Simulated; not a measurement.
# How much light does one layer of SnPbSe₂ absorb?

A sheet of SnPbSe₂, with a period of 4.422 Å along x and 4.349 Å along y. Its cell was built from a single layer of SnGeSe₂, with all Ge replaced by Pb. The program computed the response with PBE, from independent transitions between the bands, on a mesh of 12 × 12 × 1 k-points, with Gaussian lines of 0.25 eV full width. The curve is for a free sheet in a vacuum, with light falling on it at a right angle.

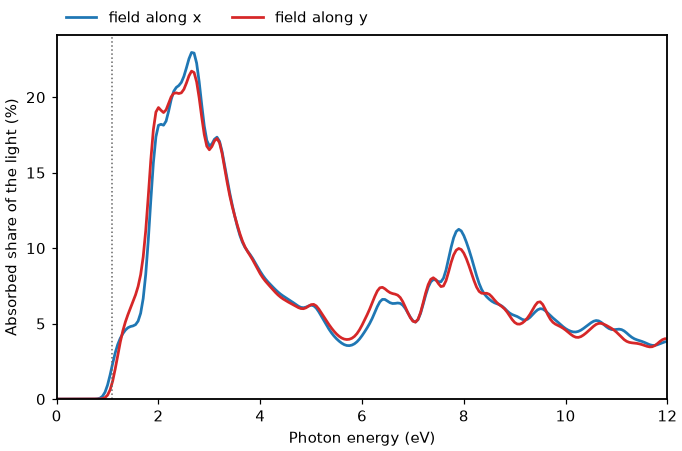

The dotted line marks the smallest vertical gap on the mesh, 1.08 eV. In the range drawn, with the field along x, absorption is strongest at 2.6 eV, where the sheet takes up 23.0 % of the light. With the field along y, absorption is strongest at 2.6 eV, where the sheet takes up 21.7 % of the light.

The attraction between electron and hole, which binds excitons especially strongly in sheets, is left out. Local fields are left out too. PBE as a rule gives too small a gap, while the missing spin–orbit coupling, sizeable for Pb and Sn, as a rule widens it. Whether the sheet is stable in this form isn't tested.

The run (SCF and optical response, PBE, SnPbSe2, 4 atoms, k-mesh 6×6×1, cutoff 420 eV, dense mesh 12×12×1) took 4.5 min on 4 threads of Intel Xeon 6975P-C (Granite Rapids), shared host.
